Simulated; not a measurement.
# Monolayer Bi₂Te₂S: bands and energy distribution curves

A single sheet of Bi₂Te₂S, cut from the crystal (space group R3̄m), with relaxed atoms (a = 4.325 Å in the plane). On the left, the states along lines of the zone; on the right, cuts at fixed wave vector, each scaled to its own maximum. Computed with PBEsol (a plane-wave cutoff of 420 eV and 6 × 6 × 1 k-points). Zero is the highest filled state on the path.

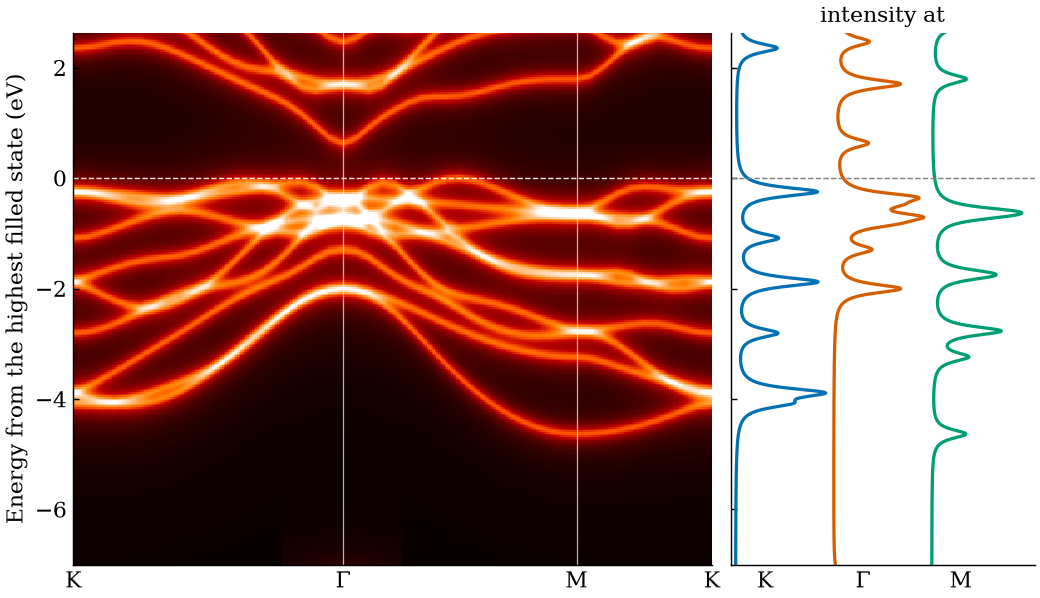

The highest filled state on the path lies between Γ and M, about 50 % of the way from Γ, the lowest empty one at Γ: an indirect gap of 0.63 eV, with 0.98 eV for the smallest vertical step, at Γ. Read downwards, the filled peaks at M begin at −0.63, −1.75 and −2.77 eV.

For this picture levels are drawn 200 meV wide (full width at half height), and joined by number between the computed points, so a crossing can look like a narrow gap; bright means much weight. The map holds no matrix elements and no lifetime beyond the drawn width, so a measured spectrum would differ in brightness. Photoemission itself sees only the part below zero. Whether Bi₂Te₂S takes this crystal structure at room conditions isn't tested here. Gaps from this functional are too small as a rule. Spin–orbit coupling is left out; a second run with it takes the gap on the mesh from 0.77 to 0.26 eV.

Measured cost: 10 s on 4 threads of Intel Xeon at 2.60GHz (Ice Lake), shared host (SCF, states at listed k-points, fields at the nuclei and DOS, PBEsol, Bi2Te2S, 5 atoms, k-mesh 6×6×1, cutoff 420 eV).
